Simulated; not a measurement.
# CH6FNSi: single points with varied inputs, part 2 of 2

Gaussian basis; the settings change from run to run.

## Step 6: SPW92/def2-TZVP

Set apart from the defaults: charge +1, multiplicity 2, a grid of angular degree 23.

in.yaml reads:

```yaml
crystal:
  periodic: [false, false, false]
  atoms:
    - {symbol: N, position_ang: [-1.097799, 1.172968, 0.031154]}
    - {symbol: Si, position_ang: [0.084028, 0.168477, -0.704877]}
    - {symbol: C, position_ang: [0.861241, -0.887354, 0.656328]}
    - {symbol: F, position_ang: [-0.139250, -1.643728, 1.274894]}
    - {symbol: H, position_ang: [-1.469831, 1.963522, -0.469698]}
    - {symbol: H, position_ang: [-1.810517, 0.743138, 0.600447]}
    - {symbol: H, position_ang: [-0.417935, -0.762042, -1.758865]}
    - {symbol: H, position_ang: [1.125022, 1.039381, -1.314420]}
    - {symbol: H, position_ang: [1.614360, -1.578719, 0.263671]}
    - {symbol: H, position_ang: [1.333882, -0.266742, 1.424366]}
basis:
  gaussian: {orbitals: def2-TZVP, final_grid: {core_spheres: 8, valence_spheres: 7, degree: 23}}
total_charge: 1
magnetization: {spin_polarized: true, initial_magnetization: 1}
hamiltonian: {xc: {name: SPW92}}
```

Command:

```bash
$ dft run in.yaml --threads 2 --pin off --events-out ev --progress --plain --max-ram 4352MiB
```

The log of the run:

```text
Functional definition: SPW92
  name "SPW92"
  cite "Dirac, Proc. Camb. Phil. Soc. 26, 376 (1930) doi:10.1017/S0305004100016108"
  cite "Slater, Phys. Rev. 81, 385 (1951) doi:10.1103/PhysRev.81.385"
  cite "Perdew & Wang, Phys. Rev. B 45, 13244 (1992) doi:10.1103/PhysRevB.45.13244"
  exchange = slater_x
  correlation = pw_c
1007 factors; their error is unknown
mean field evaluation 1: about -13114.5575 eV, gradient 8.0e1 eV
mean field evaluation 2: about -12912.8389 eV, gradient 2.0e2 eV
mean field evaluation 4: about -13130.7654 eV, gradient 5.0e1 eV
mean field evaluation 8: about -13140.7683 eV, gradient 2.5e0 eV
mean field evaluation 16: about -13140.7940 eV, gradient 1.3e-2 eV
mean field evaluation 32: about -13140.2804 eV, gradient 1.3e0 eV
mean field -13140.79404530 eV, -482.9152740148 hartree, gradient 3.7e-5 eV, S^2 0.752254; 3 other end points of the search recorded, 0 dependent functions left out
reference -13140.79407993 eV, -482.9152752871 hartree; 21, 20 occupied and 145, 146 virtual orbitals, 1007 factors
Total energy: -13140.79407993 eV, -482.9152752871 hartree
```

Run time: 2.8 s. Hardware: 2 threads of Arm Neoverse V2, shared host.

⟨S²⟩ 0.752.

## Step 7: r2SCANh/aug-cc-pVTZ

This run has D3(BJ) with three-body dispersion, the search for lower states set to full.

Edit in.yaml of step 6 so:

```diff
@@ -14,5 +14,5 @@
 basis:
-  gaussian: {orbitals: def2-TZVP, final_grid: {core_spheres: 8, valence_spheres: 7, degree: 23}}
-total_charge: 1
-magnetization: {spin_polarized: true, initial_magnetization: 1}
-hamiltonian: {xc: {name: SPW92}}
+  gaussian: {orbitals: aug-cc-pVTZ}
+hamiltonian: {xc: {name: r2SCANh}, dispersion: d3bjatm}
+scf: {lower_state_search: full}
+output: {forces: true}
```

Launched as before.

The log of the run, shortened:

```text
Functional definition: r2SCANh
  name "r2SCANh"
  cite "Bursch, Neugebauer, Ehlert & Grimme, J. Chem. Phys. 156, 134105 (2022) doi:10.1063/5.0086040"
  cite "Furness, Kaplan, Ning, Perdew & Sun, J. Phys. Chem. Lett. 11, 8208 (2020) doi:10.1021/acs.jpclett.0c02405"
  cite "Furness, Kaplan, Ning, Perdew & Sun, J. Phys. Chem. Lett. 11, 9248 (2020) doi:10.1021/acs.jpclett.0c03077"
  parent r2scan
[...]
1326 factors; their error is unknown
[...]
mean field -13218.56772240 eV, -485.7734039311 hartree, gradient 2.4e-5 eV, S^2 0.000000; 0 other end points of the search recorded, 0 dependent functions left out
[...]
reference -13218.56774084 eV, -485.7734046088 hartree; 21, 21 occupied and 305, 305 virtual orbitals, 1326 factors
Total energy: -13218.61713807 eV, -485.7752199237 hartree
Atom 0 at    -1.097799     1.172968     0.031154 Å, force    -0.129469     0.086697     0.069932 eV/Å
Atom 1 at     0.084028     0.168477    -0.704877 Å, force     0.079982    -0.044744    -0.102807 eV/Å
Atom 2 at     0.861241    -0.887354     0.656328 Å, force     0.268666     0.109045    -0.070068 eV/Å
Atom 3 at    -0.139250    -1.643728     1.274894 Å, force    -0.139976    -0.094418     0.082391 eV/Å
Atom 4 at    -1.469831     1.963522    -0.469698 Å, force     0.002057    -0.072741     0.052159 eV/Å
Atom 5 at    -1.810517     0.743138     0.600447 Å, force     0.036355     0.051761    -0.057894 eV/Å
Atom 6 at    -0.417935    -0.762042    -1.758865 Å, force    -0.001919     0.002703     0.009365 eV/Å
Atom 7 at     1.125022     1.039381    -1.314420 Å, force    -0.012010    -0.013316     0.007480 eV/Å
Atom 8 at     1.614360    -1.578719     0.263671 Å, force    -0.062347     0.038835     0.050460 eV/Å
Atom 9 at     1.333882    -0.266742     1.424366 Å, force    -0.041339    -0.063822    -0.041019 eV/Å
Dipole moment:     0.006518     0.243151    -0.131780 e Å
```

Wall time 17 s (2 threads of Arm Neoverse V2, shared host); peak memory 1.1 GiB.

Largest force 0.298 eV/Å, dipole 1.33 D.

## Step 8: RPA/def2-TZVPP

Edit in.yaml of step 7 so:

```diff
@@ -14,5 +14,4 @@
 basis:
-  gaussian: {orbitals: aug-cc-pVTZ}
-hamiltonian: {xc: {name: r2SCANh}, dispersion: d3bjatm}
-scf: {lower_state_search: full}
-output: {forces: true}
+  gaussian: {orbitals: def2-TZVPP}
+hamiltonian: {xc: {name: HF}}
+correlation: {method: rpa}
```

The command is unchanged.

The log of the run:

```text
Functional definition: HF
  name "HF"
  cite "Fock, Z. Phys. 61, 126 (1930) doi:10.1007/BF01340294"
  parent pbe
  exchange = exact_x
  correlation = 0
1285 factors; integrals over basis functions are off by at most 8.9e-4 eV
mean field evaluation 1: about -13174.8402 eV, gradient 3.9e1 eV
mean field evaluation 2: about -13175.0252 eV, gradient 3.9e1 eV
mean field evaluation 4: about -13178.3313 eV, gradient 3.5e0 eV
mean field evaluation 8: about -13178.3786 eV, gradient 2.3e-1 eV
mean field -13178.37877486 eV, -484.2964873501 hartree, gradient 2.1e-6 eV, S^2 0.000000; 0 other end points of the search recorded, 0 dependent functions left out
8 core orbitals not correlated: weight in the atoms' cores, before any rotation towards them, 1.000 or more for the frozen orbitals, at most 0.000 for the correlated occupied ones
reference -13178.37877486 eV, -484.2964873501 hartree; 13, 13 occupied and 198, 198 virtual orbitals, 1285 factors
Total energy: -13203.59593154 eV, -485.2232007653 hartree
```

It took 4.2 s on 2 threads of Arm Neoverse V2, shared host; peak memory 0.44 GiB.

## Step 9: B97/def2-SVPD

This run has atoms shaken by 0.03 Å, the search for lower states set to light.

in.yaml reads:

```yaml
crystal:
  periodic: [false, false, false]
  atoms:
    - {symbol: N, position_ang: [-1.116646, 1.203725, 0.027056]}
    - {symbol: Si, position_ang: [0.095186, 0.144721, -0.701628]}
    - {symbol: C, position_ang: [0.856437, -0.898119, 0.647444]}
    - {symbol: F, position_ang: [-0.119493, -1.630458, 1.299603]}
    - {symbol: H, position_ang: [-1.475185, 1.961160, -0.492149]}
    - {symbol: H, position_ang: [-1.775418, 0.669219, 0.611751]}
    - {symbol: H, position_ang: [-0.392295, -0.752549, -1.772000]}
    - {symbol: H, position_ang: [1.105300, 1.075049, -1.332390]}
    - {symbol: H, position_ang: [1.580570, -1.589968, 0.264043]}
    - {symbol: H, position_ang: [1.349397, -0.276809, 1.434929]}
basis:
  gaussian: {orbitals: def2-SVPD}
hamiltonian: {xc: {name: B97}}
scf: {lower_state_search: light}
output: {forces: true}
```

Launched as before.

The log of the run, shortened:

```text
Functional definition: B97
  name "B97"
  cite "Becke, J. Chem. Phys. 107, 8554 (1997) doi:10.1063/1.475007"
[...]
      + integral(e_c_pw_opposite_spin*poly(b97_u_opposite, cos0, cos1, cos2))
1150 factors; their error is unknown
[...]
mean field -13210.74719708 eV, -485.4860049265 hartree, gradient 5.4e-5 eV, S^2 0.000000; 0 other end points of the search recorded, 0 dependent functions left out
[...]
reference -13210.74722565 eV, -485.4860059767 hartree; 21, 21 occupied and 114, 114 virtual orbitals, 1150 factors
Total energy: -13210.74722565 eV, -485.4860059767 hartree
Atom 0 at    -1.116646     1.203725     0.027056 Å, force     0.979963    -2.289674     0.924682 eV/Å
Atom 1 at     0.095186     0.144721    -0.701628 Å, force    -0.254452     1.494136    -0.500300 eV/Å
Atom 2 at     0.856437    -0.898119     0.647444 Å, force     0.293869     0.937971     1.054700 eV/Å
Atom 3 at    -0.119493    -1.630458     1.299603 Å, force    -0.732647    -0.522735     0.302342 eV/Å
Atom 4 at    -1.475185     1.961160    -0.492149 Å, force    -0.835474     0.908746    -0.500361 eV/Å
Atom 5 at    -1.775418     0.669219     0.611751 Å, force    -0.016590     0.856339    -0.424769 eV/Å
Atom 6 at    -0.392295    -0.752549    -1.772000 Å, force    -0.160013    -0.270414    -0.184458 eV/Å
Atom 7 at     1.105300     1.075049    -1.332390 Å, force    -0.036027    -0.302393     0.157988 eV/Å
Atom 8 at     1.580570    -1.589968     0.264043 Å, force     0.817155    -0.684829    -0.411092 eV/Å
Atom 9 at     1.349397    -0.276809     1.434929 Å, force    -0.055784    -0.127147    -0.418732 eV/Å
Dipole moment:     0.042183     0.156936    -0.140380 e Å
```

Run time: 6.5 s. Hardware: 2 threads of Arm Neoverse V2, shared host; peak memory 0.32 GiB.

Largest force 2.657 eV/Å, dipole 1.03 D.

## Step 10: SPW92/pcseg-2

This run has density fitting with def2-universal-jkfit, a grid of angular degree 23, relativity set to scalar, the search for lower states set to light.

in.yaml reads:

```yaml
crystal:
  periodic: [false, false, false]
  atoms:
    - {symbol: N, position_ang: [-1.097799, 1.172968, 0.031154]}
    - {symbol: Si, position_ang: [0.084028, 0.168477, -0.704877]}
    - {symbol: C, position_ang: [0.861241, -0.887354, 0.656328]}
    - {symbol: F, position_ang: [-0.139250, -1.643728, 1.274894]}
    - {symbol: H, position_ang: [-1.469831, 1.963522, -0.469698]}
    - {symbol: H, position_ang: [-1.810517, 0.743138, 0.600447]}
    - {symbol: H, position_ang: [-0.417935, -0.762042, -1.758865]}
    - {symbol: H, position_ang: [1.125022, 1.039381, -1.314420]}
    - {symbol: H, position_ang: [1.614360, -1.578719, 0.263671]}
    - {symbol: H, position_ang: [1.333882, -0.266742, 1.424366]}
basis:
  gaussian: {orbitals: pcseg-2, fitting: {mean_field: def2-universal-jkfit}, final_grid: {core_spheres: 8, valence_spheres: 7, degree: 23}}
hamiltonian: {xc: {name: SPW92}, pseudopotentials: {relativity: scalar}}
scf: {lower_state_search: light}
```

Launched as before.

The log of the run:

```text
Functional definition: SPW92
  name "SPW92"
  cite "Dirac, Proc. Camb. Phil. Soc. 26, 376 (1930) doi:10.1017/S0305004100016108"
  cite "Slater, Phys. Rev. 81, 385 (1951) doi:10.1103/PhysRev.81.385"
  cite "Perdew & Wang, Phys. Rev. B 45, 13244 (1992) doi:10.1103/PhysRevB.45.13244"
  exchange = slater_x
  correlation = pw_c
465 factors; integrals over basis functions are off by at most 1.2e0 eV
mean field evaluation 1: about -13154.8667 eV, gradient 8.5e1 eV
mean field evaluation 2: about -13115.5704 eV, gradient 1.4e2 eV
mean field evaluation 4: about -13168.5256 eV, gradient 1.4e1 eV
mean field evaluation 8: about -13168.9387 eV, gradient 6.6e-2 eV
mean field evaluation 16: about -13168.9388 eV, gradient 3.9e-5 eV
mean field -13168.93881760 eV, -483.9495753193 hartree, gradient 3.9e-5 eV, S^2 0.000000; 0 other end points of the search recorded, 0 dependent functions left out
reference -13168.93886695 eV, -483.9495771332 hartree; 21, 21 occupied and 187, 187 virtual orbitals, 465 factors
Total energy: -13168.93886695 eV, -483.9495771332 hartree
Relativity: scalar
```

Wall time 0.9 s (2 threads of Arm Neoverse V2, shared host).

## Step 11: The runs in one table

```
              level  charge  multiplicity              geometry  functions  energy (eV)    time
    PBEsol/def2-SVP      -1             2               relaxed         90   -13166.938   4.3 s
    RPA/aug-cc-pVDZ       0             1  shaken, point charge        150   -13193.904   2.8 s
wB97M-V/aug-cc-pVTZ       0             1               relaxed        326   -13219.640    31 s
        SPW92/6-31G       0             1               relaxed         52   -13144.203  0.75 s
    SPW92/def2-TZVP       1             2               relaxed        166   -13140.794   2.8 s
r2SCANh/aug-cc-pVTZ       0             1               relaxed        326   -13218.617    17 s
     RPA/def2-TZVPP       0             1               relaxed        219   -13203.596   4.2 s
      B97/def2-SVPD       0             1                shaken        135   -13210.747   6.5 s
      SPW92/pcseg-2       0             1               relaxed        208   -13168.939   0.9 s
```

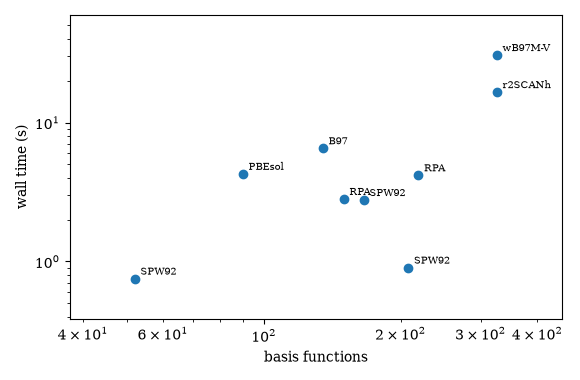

Wall time against the number of basis functions (shared host).

## Step 12: Summary of results

The summary covers parts 1 to 2.

| quantity | value |
| --- | --- |
| runs | 9 |
| quickest | SPW92/6-31G, 0.75 s |
| slowest | wB97M-V/aug-cc-pVTZ, 31 s |
| spread of total energies, same state and geometry | 75.4 eV |
| dipole, same state and geometry | 1.33 to 1.40 D |

What this shows: Run time spans a factor of 41, from SPW92/6-31G to wB97M-V/aug-cc-pVTZ. The jobs differ in tasks and options as well as level. The totals spread over 75 eV; they can't be compared across methods or bases. Some of these runs are scalar-relativistic and others not, which shifts the totals of all-electron atoms past neon by eV; core potentials, where a basis has them, take the core out of the total altogether. At the PBE0-D4/def2-TZVP geometry and in the same state, runs without warnings or point charges leave forces up to 1.45 eV/Å (SPW92/6-31G), against 2.7 eV/Å where the atoms were moved. At that geometry and state the dipole changes by 6 % between the lowest and highest value.
